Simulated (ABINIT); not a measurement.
## WN2 (P-6m2): G0W0 in ABINIT against the bands in the screening

How does the gap of WN2 (P-6m2) converge in the bands in the screening?

Method: LDA and many-body steps on it, plane waves, in ABINIT 10.8.3.

### 1. Set-up

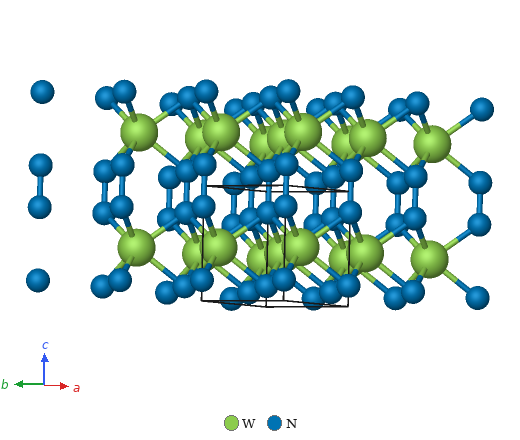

The cell as given, from a free direction (tungsten green, nitrogen blue). 3×3×2 cells are drawn. Bonds to atoms that aren't drawn are left out. Some periodic images of atoms are drawn too.

Structure file:

```cif
data_structure
_symmetry_space_group_name_H-M 'P 1'
_symmetry_Int_Tables_number 1
_cell_length_a 2.9164
_cell_length_b 2.9164
_cell_length_c 3.9011
_cell_angle_alpha 90.000
_cell_angle_beta 90.000
_cell_angle_gamma 120.000
_cell_volume 28.74
loop_
_atom_site_label
_atom_site_type_symbol
_atom_site_fract_x
_atom_site_fract_y
_atom_site_fract_z
_atom_site_occupancy
W1 W 0.66667 0.33333 0.50000 1
N2 N 0.00000 0.00000 0.81825 1
N3 N 0.00000 0.00000 0.18175 1
```

The cell and positions are those that the Materials Project relaxed with its own functionals (PBE, PBE+U or r2SCAN), kept fixed. Spin-orbit coupling is left out unless a step names it.

### 2. Screening, 3×3×4 mesh, 20 bands, screening to 106.1 eV

This step: ABINIT 10.8.3; RPA screening on LDA, plane waves, norm-conserving pseudopotentials.

The RPA dielectric matrix is built and inverted for each q.

run.abi reads:

```
acell 3*1.0 Angstrom
rprim 
  2.916411721865 -0.000000000017 0.000000000000
  -1.458205860918 2.525686639039 0.000000000000
  0.000000000000 0.000000000000 3.901108730000
ntypat 2
znucl 74 7
natom 3
typat 1 2 2
xred 
  0.666666666667 0.333333333333 0.500000000000
  0.000000000000 -0.000000000000 0.818249040000
  0.000000000000 -0.000000000000 0.181750960000
pp_dirpath "pseudos"
pseudos "W.upf, N.upf"
ecut 36
ngkpt 3 3 4
nshiftk 1
shiftk 0 0 0
kptopt 1
chksymbreak 0
istwfk *1
occopt 1
irdwfk 1
optdriver 3
nband 20
ecuteps 3.9
inclvkb 2
awtr 1
symchi 1
indata_prefix "in"
outdata_prefix "out"
tmpdata_prefix "tmp"
```

Started as:

```sh
> OMP_NUM_THREADS=1 mpirun -n 4 abinit run.abi > log
```

The log of the run:

```text
.Version 10.8.3 of ABINIT. v10.8.2 released Aug 2026.

 Symmetries : space group P-6 m 2 (#187); Bravais hP (primitive hexag.)
[... echo of the input left out ...]
== DATASET  1 ==================================================================
-   mpi_nproc: 4, omp_nthreads: 1 (-1 if OMP is not activated)

--- !DatasetInfo
iteration_state: {dtset: 1, }
dimensions: {natom: 3, nkpt: 9, mband: 20, nsppol: 1, nspinor: 1, nspden: 1, mpw: 2041, }
cutoff_energies: {ecut:  36.0, pawecutdg:  -1.0, }
electrons: {nelect:   2.40000000E+01, charge:   0.00000000E+00, occopt:   1.00000000E+00, tsmear:   1.00000000E-02, }

 SCREENING: Calculation of the susceptibility and dielectric matrices

 Based on a program developped by R.W. Godby, V. Olevano, G. Onida, and L. Reining.
 Incorporated in ABINIT by V. Olevano, G.-M. Rignanese, and M. Torrent.
.Using double precision arithmetic ; gwpc =  8

[... cell and pseudopotentials left out ...]
--------------------------------------------------------------------------------

 ==== K-mesh for the wavefunctions ====
 Number of points in the irreducible wedge :     9
[... list of points left out ...]
 Together with 12 symmetry operations and time-reversal symmetry
 yields    36 points in the full Brillouin Zone.

 ==== Q-mesh for the screening function ====
 Number of points in the irreducible wedge :     9
[... list of points left out ...]
 Together with 12 symmetry operations and time-reversal symmetry
 yields    36 points in the full Brillouin Zone.

 setmesh: FFT mesh size selected  =    18x   18x   27
          total number of points  =         8748

 vcoul_init : cutoff-mode = AUXILIARY_FUNCTION
 q-points for optical limit:   1
     1)      0.000010    0.000020    0.000030

- screening: taking advantage of time-reversal symmetry
- Maximum band index for partially occupied states nbvw = 12
- Remaining bands to be divided among processors   nbcw = 8
- Number of bands treated by each node ~2

 Number of electrons calculated from density =   24.0000; Expected =   24.0000
 average of density, n =  0.123765
 r_s =    1.2448
 omega_plasma =   33.9355 [eV]

 calculating chi0 at frequencies [eV] :
  1    0.000000E+00    0.000000E+00
  2    0.000000E+00    3.393554E+01

--------------------------------------------------------------------------------
  q-point number  1        q = ( 0.000000, 0.000000, 0.000000) [r.l.u.]
--------------------------------------------------------------------------------
[... chi0 elements left out ...]
 For q-point:  0.000010 0.000020 0.000030
  dielectric constant =  16.8480
  dielectric constant without local fields =  18.1852

  Average fulfillment of the sum rule on Im[epsilon] for q-point    1 :     20.21  [%]
[... wings left out ...]
  q-point number  2        q = ( 0.333333, 0.000000, 0.000000) [r.l.u.]
--------------------------------------------------------------------------------
[... chi0 elements left out ...]
  Average fulfillment of the sum rule on Im[epsilon] for q-point    2 :     35.03  [%]

 [... 7 further q-points ...]
```

The job ended after 3.2 s (4 MPI ranks of Arm Neoverse V1, shared host; peak memory 0.37 GiB).

This step gave:

| Property | Result |
| --- | --- |
| ε∞ with local fields, on this mesh, along the program's q direction | 16.85 |
| the same without local fields | 18.19 |
| plasma frequency | 33.94 eV |
| plane waves in the screening matrix | 73 |

Local fields lower ε∞ by 7 %. On a Γ-centred mesh this coarse the value itself is usually too large, while a short band sum pulls it down.

### 3. 20 bands

The self-energy is evaluated for the states that the input lists, and the levels follow from it, in one-shot runs by the linearised quasiparticle equation.

This step: G0W0 on LDA, plane waves, norm-conserving pseudopotentials.

Edit run.abi of step 2 so:

```diff
@@ -24,8 +24,19 @@
 irdwfk 1
-optdriver 3
-nband 20
+optdriver 4
+nband 23
+gwcalctyp 0
+ecutsigx 36
+symsigma 1
+nkptgw 3
+kptgw 
+  0.3333333333 0.3333333333 0.5000000000
+  0.3333333333 0.3333333333 0.0000000000
+  0.0000000000 0.0000000000 0.0000000000
+bdgw 
+  11 14
+  11 14
+  10 14
 ecuteps 3.9
-inclvkb 2
-awtr 1
-symchi 1
+irdscr 1
+ppmodel 1
 indata_prefix "in"
```

The log of the run:

```text
.Version 10.8.3 of ABINIT. v10.8.2 released Aug 2026.

 Symmetries : space group P-6 m 2 (#187); Bravais hP (primitive hexag.)
[... echo of the input left out ...]
== DATASET  1 ==================================================================
-   mpi_nproc: 4, omp_nthreads: 1 (-1 if OMP is not activated)

--- !DatasetInfo
iteration_state: {dtset: 1, }
dimensions: {natom: 3, nkpt: 9, mband: 23, nsppol: 1, nspinor: 1, nspden: 1, mpw: 2041, }
cutoff_energies: {ecut:  36.0, pawecutdg:  -1.0, }
electrons: {nelect:   2.40000000E+01, charge:   0.00000000E+00, occopt:   1.00000000E+00, tsmear:   1.00000000E-02, }

 SIGMA: Calculation of the GW corrections

 Based on a program developped by R.W. Godby, V. Olevano, G. Onida, and L. Reining.
 Incorporated in ABINIT by V. Olevano, G.-M. Rignanese, and M. Torrent.
.Using double precision arithmetic ; gwpc =  8

[... cell and pseudopotentials left out ...]
--------------------------------------------------------------------------------

 ==== K-mesh for the wavefunctions ====
 Number of points in the irreducible wedge :     9
[... list of points left out ...]
 Together with 12 symmetry operations and time-reversal symmetry
 yields    36 points in the full Brillouin Zone.

 ==== Q-mesh for screening function ====
 Number of points in the irreducible wedge :     9
[... list of points left out ...]
 Together with 12 symmetry operations and time-reversal symmetry
 yields    36 points in the full Brillouin Zone.

 vcoul_init : cutoff-mode = AUXILIARY_FUNCTION
 q-points for optical limit:   1
     1)      0.000010    0.000020    0.000030
 setmesh: FFT mesh size selected  =    25x   25x   40
          total number of points  =        25000

 Number of electrons calculated from density =   24.0000; Expected =   24.0000
 average of density, n =  0.123765
 r_s =    1.2448
 omega_plasma =   33.9355 [eV]

 === KS Band Gaps ===
  >>>> For spin  1
   Minimum direct gap =   1.6519 [eV], located at k-point      :   0.3333  0.3333  0.5000
   Fundamental gap    =   1.2604 [eV], Top of valence bands at :   0.3333  0.3333  0.5000
                                       Bottom of conduction at :   0.3333  0.3333  0.0000
 SIGMA fundamental parameters:
 PLASMON POLE MODEL  1
 number of plane-waves for SigmaX                 2041
 number of plane-waves for SigmaC and W             73
 number of plane-waves for wavefunctions          2041
 number of bands                                    23
 number of independent spin polarizations            1
 number of spinorial components                      1
 number of k-points in IBZ                           9
 number of q-points in IBZ                           9
 number of symmetry operations                      12
 number of k-points in BZ                           36
 number of q-points in BZ                           36
 number of frequencies for dSigma/dE                 9
 frequency step for dSigma/dE [eV]                0.25
 number of omega for Sigma on real axis              0
 max omega for Sigma on real axis  [eV]           0.00
 zcut for avoiding poles [eV]                     0.10

 EPSILON^-1 parameters (SCR file):
 dimension of the eps^-1 matrix on file             73
 dimension of the eps^-1 matrix used                73
 number of plane-waves for wavefunctions          2041
 number of bands                                    20
 number of q-points in IBZ                           9
 number of frequencies                               2
 number of real frequencies                          1
 number of imag frequencies                          1

 matrix elements of self-energy operator (all in [eV])

 Perturbative Calculation

--- !SelfEnergy_ee
iteration_state: {dtset: 1, }
kpoint     : [   0.333,    0.333,    0.500, ]
spin       : 1
KS_gap     :    1.652
QP_gap     :    2.078
Delta_QP_KS:    0.426
data: !SigmaeeData |
     Band     E0 <VxcDFT>   SigX SigC(E0)      Z dSigC/dE  Sig(E)    E-E0       E
       11  10.580 -15.275 -17.954   3.661   0.799  -0.251 -14.491   0.784  11.364
       12  14.224 -17.990 -18.782   2.495   0.800  -0.250 -16.628   1.362  15.585
       13  15.875 -17.786 -12.303  -3.266   0.807  -0.240 -15.998   1.788  17.664
       14  16.050 -17.592 -12.518  -2.626   0.807  -0.239 -15.616   1.976  18.026

--- !SelfEnergy_ee
iteration_state: {dtset: 1, }
kpoint     : [   0.333,    0.333,    0.000, ]
spin       : 1
KS_gap     :    2.046
QP_gap     :    2.898
Delta_QP_KS:    0.852
data: !SigmaeeData |
     Band     E0 <VxcDFT>   SigX SigC(E0)      Z dSigC/dE  Sig(E)    E-E0       E
       11  12.821 -16.371 -17.254   2.457   0.807  -0.238 -15.100   1.271  14.093
       12  13.438 -17.775 -20.404   3.984   0.792  -0.262 -16.702   1.073  14.511
[...]
--- !SelfEnergy_ee
iteration_state: {dtset: 1, }
kpoint     : [   0.000,    0.000,    0.000, ]
spin       : 1
KS_gap     :    2.511
QP_gap     :    3.091
Delta_QP_KS:    0.580
data: !SigmaeeData |
     Band     E0 <VxcDFT>   SigX SigC(E0)      Z dSigC/dE  Sig(E)    E-E0       E
[...]
12  13.045 -16.557 -17.248   2.409   0.809  -0.236 -15.167   1.390  14.435
       13  15.556 -17.597 -12.717  -2.438   0.807  -0.240 -15.627   1.970  17.526
       14  15.556 -17.597 -12.717  -2.438   0.807  -0.240 -15.627   1.970  17.526

== END DATASET(S) ==============================================================
================================================================================

 -outvars: echo values of variables after computation  --------
           etotal      0.0000000000E+00
            nband          23
             nkpt           9
          spgroup         187
 [... the other variables as echoed above ...]

 Calculation completed.
```

Run time: 2.9 s. Hardware: 4 MPI ranks; peak memory 0.09 GiB.

This step gave:

| Property | Result |
| --- | --- |
| G0W0 gap on the points computed | 1.824 eV |
| starting gap on the mesh | 1.260 eV |
| k of the valence top | 0.3333, 0.3333, 0.5 |
| k of the conduction bottom | 0.3333, 0.3333, 0 |
| Z at the valence top | 0.8 |
| Z at the conduction bottom | 0.809 |
| least direct G0W0 gap on the computed points | 2.079 eV |

The gap on the mesh goes from 1.26 eV to 1.82 eV, a correction of +0.56 eV.

### 4. Screening, 3×3×4 mesh, 23 bands, screening to 106.1 eV

This step: RPA screening on LDA, plane waves, norm-conserving pseudopotentials.

Edit run.abi of step 3 so:

```diff
@@ -24,19 +24,8 @@
 irdwfk 1
-optdriver 4
+optdriver 3
 nband 23
-gwcalctyp 0
-ecutsigx 36
-symsigma 1
-nkptgw 3
-kptgw 
-  0.3333333333 0.3333333333 0.5000000000
-  0.3333333333 0.3333333333 0.0000000000
-  0.0000000000 0.0000000000 0.0000000000
-bdgw 
-  11 14
-  11 14
-  10 14
 ecuteps 3.9
-irdscr 1
-ppmodel 1
+inclvkb 2
+awtr 1
+symchi 1
 indata_prefix "in"
```

The log of the run:

```text
.Version 10.8.3 of ABINIT. v10.8.2 released Aug 2026.

 Symmetries : space group P-6 m 2 (#187); Bravais hP (primitive hexag.)
[... echo of the input left out ...]
== DATASET  1 ==================================================================
-   mpi_nproc: 4, omp_nthreads: 1 (-1 if OMP is not activated)

--- !DatasetInfo
iteration_state: {dtset: 1, }
dimensions: {natom: 3, nkpt: 9, mband: 23, nsppol: 1, nspinor: 1, nspden: 1, mpw: 2041, }
cutoff_energies: {ecut:  36.0, pawecutdg:  -1.0, }
electrons: {nelect:   2.40000000E+01, charge:   0.00000000E+00, occopt:   1.00000000E+00, tsmear:   1.00000000E-02, }

 SCREENING: Calculation of the susceptibility and dielectric matrices

 Based on a program developped by R.W. Godby, V. Olevano, G. Onida, and L. Reining.
 Incorporated in ABINIT by V. Olevano, G.-M. Rignanese, and M. Torrent.
.Using double precision arithmetic ; gwpc =  8

[... cell and pseudopotentials left out ...]
--------------------------------------------------------------------------------

 ==== K-mesh for the wavefunctions ====
 Number of points in the irreducible wedge :     9
[... list of points left out ...]
 Together with 12 symmetry operations and time-reversal symmetry
 yields    36 points in the full Brillouin Zone.

 ==== Q-mesh for the screening function ====
 Number of points in the irreducible wedge :     9
[... list of points left out ...]
 Together with 12 symmetry operations and time-reversal symmetry
 yields    36 points in the full Brillouin Zone.

 setmesh: FFT mesh size selected  =    18x   18x   27
          total number of points  =         8748

 vcoul_init : cutoff-mode = AUXILIARY_FUNCTION
 q-points for optical limit:   1
     1)      0.000010    0.000020    0.000030

- screening: taking advantage of time-reversal symmetry
- Maximum band index for partially occupied states nbvw = 12
- Remaining bands to be divided among processors   nbcw = 11
- Number of bands treated by each node ~2

 Number of electrons calculated from density =   24.0000; Expected =   24.0000
 average of density, n =  0.123765
 r_s =    1.2448
 omega_plasma =   33.9355 [eV]

 calculating chi0 at frequencies [eV] :
  1    0.000000E+00    0.000000E+00
  2    0.000000E+00    3.393554E+01

--------------------------------------------------------------------------------
  q-point number  1        q = ( 0.000000, 0.000000, 0.000000) [r.l.u.]
--------------------------------------------------------------------------------
[... chi0 elements left out ...]
 For q-point:  0.000010 0.000020 0.000030
  dielectric constant =  17.0825
  dielectric constant without local fields =  18.4097

  Average fulfillment of the sum rule on Im[epsilon] for q-point    1 :     25.88  [%]
[... wings left out ...]
  q-point number  2        q = ( 0.333333, 0.000000, 0.000000) [r.l.u.]
--------------------------------------------------------------------------------
[... chi0 elements left out ...]
  Average fulfillment of the sum rule on Im[epsilon] for q-point    2 :     43.52  [%]

 [... 7 further q-points ...]
```

The job ended after 3.6 s (4 MPI ranks; peak memory 0.37 GiB; 14 s of CPU time).

Numbers from this step:

* ε∞ with local fields, on this mesh, along the program's q direction: 17.08
* the same without local fields: 18.41
* plasma frequency: 33.94 eV
* plane waves in the screening matrix: 73

(Part 1 of 2 ends here.)

[Paths, hosts, dates, memory and timing lines, banners, echoed tables and standing remarks are left out of the program output.]

[Logs are printed without paths, hosts, clocks, repeated set-up lines and the standing remarks that a program may print on its own settings, such as how far it seeks lower states.]

[Runs of the session that timed out or met a known fault of the program may be left out.]

[Hosts, paths, dates, database ids (printed as entryN), source tags and the programs' standing remarks are cut or masked in the printed files.]

[G0W0 gaps are taken among the corrected bands and points alone; a level outside them can change the order at an edge.]

[Where the unnamed code stands beside ABINIT at settings called matched, ABINIT's density can come from a denser mesh and the files from another edition; pairs whose starting gaps differed by over 0.03 eV were left out, so agreement reads better than it is.]
